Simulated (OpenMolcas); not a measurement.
**Multiconfigurational calculation, with input and output: Cr⁴⁺**

- system: Cr⁴⁺, among 4 point charges of −2 e at 2.02 Å, square (D4h), whose field is part of the energies.
- method: state-averaged SS-CASPT2, IPEA shift 0.25, imaginary shift 0.1 hartree, closed shells 3s 3p correlated, active space 2 electrons in the shell 3d, basis ANO-RCC-VDZP, DKH2 scalar Hamiltonian, spin-orbit coupling by RASSI with atomic mean-field integrals (OpenMolcas)

**Input**
```
&GATEWAY
Coord
1

Cr 0.0 0.0 0.0
Basis=ANO-RCC-VDZP
Group=XYZ
NoMove
AngMom=0.0 0.0 0.0
AMFI
XField
2 Angstrom 0
2.020000 0.000000 0.000000 -2.000000
0.000000 2.020000 0.000000 -2.000000
&SEWARD
&RASSCF
FileOrb=start.orb
Symmetry=1
Spin=3
nActEl=2 0 0
Inactive=3 6
Ras2=5 0
CIRoot=10 10 1
SDav=10
CIMx=300
Iter=120 100
PrWF=0.3
OrbListing=Nothing
MaxOrb=0
>>> COPY $Project.JobIph JOB001
&RASSCF
FileOrb=start.orb
Symmetry=1
Spin=1
nActEl=2 0 0
Inactive=3 6
Ras2=5 0
CIRoot=15 15 1
SDav=15
CIMx=300
Iter=120 100
PrWF=0.3
OrbListing=Nothing
MaxOrb=0
>>> COPY $Project.JobIph JOB002
&RASSI
NrOfJobIphs=2 10 15
1 2 3 4 5 6 7 8 9 10
1 2 3 4 5 6 7 8 9 10 11 12 13 14 15
IphNames
JOB001
JOB002
EJob
SpinOrbit
DIPRint=1.0
SOCoupling=1000.0
Subsets=2
Property=9
'ANGMOM' 1 'ANGMOM' 2 'ANGMOM' 3 'MLTPL  1' 1 'MLTPL  1' 2 'MLTPL  1' 3
'AMFI' 1 'AMFI' 2 'AMFI' 3
SOProperty=3
'ANGMOM' 1 'ANGMOM' 2 'ANGMOM' 3
>>> COPY JOB001 $Project.JobIph
&CASPT2
Multistate=10 1 2 3 4 5 6 7 8 9 10
NoMult
Frozen=2 3
IPEA=0.25
Imaginary=0.1
MaxIter=60
WThr=0.0 0.3 0.05
PrWF=0.5
NoMix
>>> COPY JOB002 $Project.JobIph
&CASPT2
Multistate=15 1 2 3 4 5 6 7 8 9 10 11 12 13 14 15
NoMult
Frozen=2 3
IPEA=0.25
Imaginary=0.1
MaxIter=60
WThr=0.0 0.3 0.05
PrWF=0.5
NoMix
```

The file start.orb holds starting orbitals from an earlier step. A driver script formed the levels outside the program, from RASSI's spin-orbit matrix and the CASPT2 energies (for multi-state variants, the effective Hamiltonian), averaged over the components of each term or state. The log and the time are those of the CASPT2 step.

Command:
```bash
OMP_NUM_THREADS=1 MOLCAS_MEM=1689 MOLCAS_PROJECT=a pymolcas a.inp > a.log  # once for each step of the input, in one work folder
```

**The program's output (extracts)**
```
--- CASPT2 ---
Orbital specifications:
      -----------------------

      Symmetry species                           1   2
                                                ag  au
      Frozen orbitals                            2   3
      Inactive orbitals                          1   3
      Active orbitals                            5   0
      Secondary orbitals                         7  13
      Deleted orbitals                           0   0
      Number of basis functions                 15  19
Type of calculation                        SS-CASPT2
      Fock operator                              state-specific
      IPEA shift                                 0.25
      Real shift                                 0.00
      Imaginary shift                            0.10
      The input orbitals will be transformed to quasi-canonical
Reference energy:       -1054.4043432340
      E2 (Non-variational):      -0.2285788135
      Shift correction:          -0.0000625047
      E2 (Variational):          -0.2286413182
      Total energy:           -1054.6329845522
      Residual norm:              0.0000000864
      Reference weight:           0.96487
      Contributions to the CASPT2 correlation energy
      Active & Virtual Only:         -0.0034572030
      One Inactive Excited:          -0.0772216507
      Two Inactive Excited:          -0.1478999598
Reference energy:       -1054.4003539426
      E2 (Non-variational):      -0.2297361923
      Shift correction:          -0.0000640071
      E2 (Variational):          -0.2298001994
      Total energy:           -1054.6301541419
      Residual norm:              0.0000002420
      Reference weight:           0.96448
      Contributions to the CASPT2 correlation energy
      Active & Virtual Only:         -0.0037141597
      One Inactive Excited:          -0.0776253503
      Two Inactive Excited:          -0.1483966823
::    CASPT2 Root  1     Total energy:  -1054.63298455
::    CASPT2 Root  2     Total energy:  -1054.63015414
::    CASPT2 Root  3     Total energy:  -1054.63015413
::    CASPT2 Root  4     Total energy:  -1054.61673982
::    CASPT2 Root  5     Total energy:  -1054.60327518
::    CASPT2 Root  6     Total energy:  -1054.60589506
::    CASPT2 Root  7     Total energy:  -1054.60589506
::    CASPT2 Root  8     Total energy:  -1054.55269735
::    CASPT2 Root  9     Total energy:  -1054.55269736
::    CASPT2 Root 10     Total energy:  -1054.49691876
--- CASPT2 ---
Orbital specifications:
      -----------------------

      Symmetry species                           1   2
                                                ag  au
      Frozen orbitals                            2   3
      Inactive orbitals                          1   3
      Active orbitals                            5   0
      Secondary orbitals                         7  13
      Deleted orbitals                           0   0
      Number of basis functions                 15  19
Type of calculation                        SS-CASPT2
      Fock operator                              state-specific
      IPEA shift                                 0.25
      Real shift                                 0.00
      Imaginary shift                            0.10
      The input orbitals will be transformed to quasi-canonical
Reference energy:       -1054.3293018963
      E2 (Non-variational):      -0.2410770765
      Shift correction:          -0.0000726150
      E2 (Variational):          -0.2411496915
      Total energy:           -1054.5704515878
      Residual norm:              0.0000001548
      Reference weight:           0.96166
      Contributions to the CASPT2 correlation energy
      Active & Virtual Only:         -0.0078268567
      One Inactive Excited:          -0.0777514768
      Two Inactive Excited:          -0.1554987430
Reference energy:       -1054.3288169400
      E2 (Non-variational):      -0.2344237915
      Shift correction:          -0.0000642390
      E2 (Variational):          -0.2344880305
      Total energy:           -1054.5633049706
      Residual norm:              0.0000000692
      Reference weight:           0.96407
      Contributions to the CASPT2 correlation energy
      Active & Virtual Only:         -0.0065683022
      One Inactive Excited:          -0.0766423079
      Two Inactive Excited:          -0.1512131814
::    CASPT2 Root  1     Total energy:  -1054.57045159
::    CASPT2 Root  2     Total energy:  -1054.56330497
::    CASPT2 Root  3     Total energy:  -1054.56629238
::    CASPT2 Root  4     Total energy:  -1054.56540038
::    CASPT2 Root  5     Total energy:  -1054.56540037
::    CASPT2 Root  6     Total energy:  -1054.53456097
::    CASPT2 Root  7     Total energy:  -1054.52973778
::    CASPT2 Root  8     Total energy:  -1054.52973778
::    CASPT2 Root  9     Total energy:  -1054.52567564
::    CASPT2 Root 10     Total energy:  -1054.51325114
::    CASPT2 Root 11     Total energy:  -1054.49857299
::    CASPT2 Root 12     Total energy:  -1054.49857297
::    CASPT2 Root 13     Total energy:  -1054.45668288
::    CASPT2 Root 14     Total energy:  -1054.45575512
::    CASPT2 Root 15     Total energy:  -1054.36066080
```

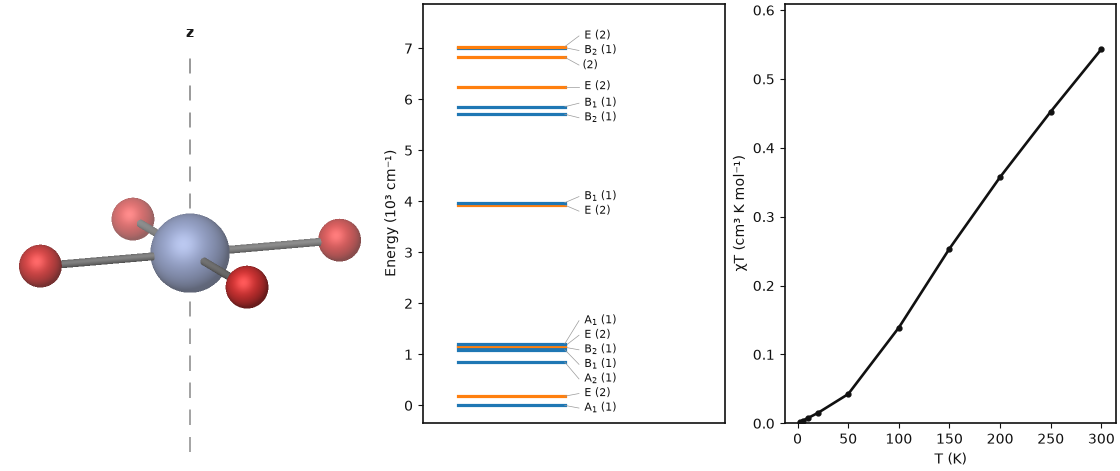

Fig. 1: Cr⁴⁺ (3d²) among 4 point charges of −2 e at 2.02 Å, arranged as: square (D4h), with its levels and susceptibility. Labels give the representation in O, Td, D4 or D3 as the site allows (double group for half-integer spin) where it could be assigned and, in brackets, the degeneracy; spin-free states, where drawn, share the zero of the spin-orbit levels. Powder susceptibility by Van Vleck's formula. The ground level is A₁, non-degenerate, 100 % from states of spin multiplicity 3. The next level lies at 180 cm⁻¹ (E). χT is close to 0 cm³ K mol⁻¹ at 2 K and 0.543 at 300 K, an effective moment of 2.08 μB.

**Results in brief**

- outcome: converged
- energy of the lowest spin-free term: −1054.63298 hartree
- energy of the lowest spin-orbit level: −1054.63474 hartree
- CASPT2 correlation energy: −0.2286 hartree
- largest spread among components of a term: 0.0 cm⁻¹
- lowest reference weight: 0.956
- hardware: 1 thread of Intel Xeon (Granite Rapids), 128 GiB of memory available, shared host
- wall time: 0.93 s

**Remarks**

Limits: point charges lack covalency, field too small at true ligand charges.
